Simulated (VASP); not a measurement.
# Electron bands of BiTeBr

BiTeBr (space group P3m1, No. 156), a = 4.310 Å and c = 6.808 Å. The plot shows bands computed with r²SCAN and spin–orbit coupling in VASP (a plane-wave cutoff of 350 eV and 6 × 6 × 4 k-points). Dots are the computed points. Zero is the top of the valence band.

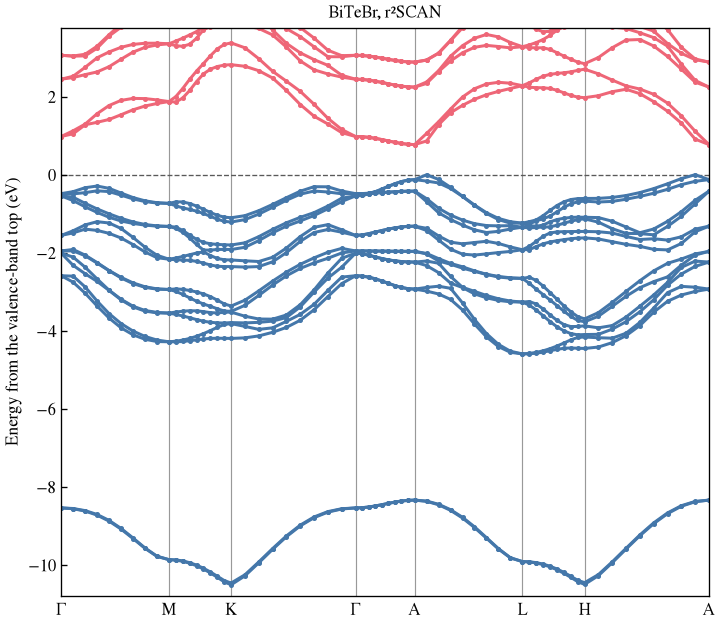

Along this path the valence-band top lies between A and H (about 11 % of the way from A) and the conduction-band bottom at A. That makes an indirect gap of 0.77 eV. Vertical transitions start at 0.87 eV, between A and L (about 11 % of the way from A). Another maximum, between A and L (about 11 % of the way from A), lies only 2 meV lower.

| point | highest filled (eV) | lowest empty (eV) | difference (eV) |
| --- | --- | --- | --- |
| Γ | −0.48 | 0.98 | 1.46 |
| M | −0.74 | 1.87 | 2.61 |
| K | −1.10 | 2.82 | 3.92 |
| A | −0.13 | 0.77 | 0.90 |
| L | −1.24 | 2.28 | 3.52 |
| H | −0.61 | 1.97 | 2.58 |

Cost of the run (VASP, SCF and bands, r2SCAN, spin-orbit, BiTeBr, 3 atoms, k-mesh 6×6×4, cutoff 350 eV): 10 min of wall time on 4 MPI ranks of Intel Xeon Platinum 8375C at 2.90GHz (Ice Lake), shared host.
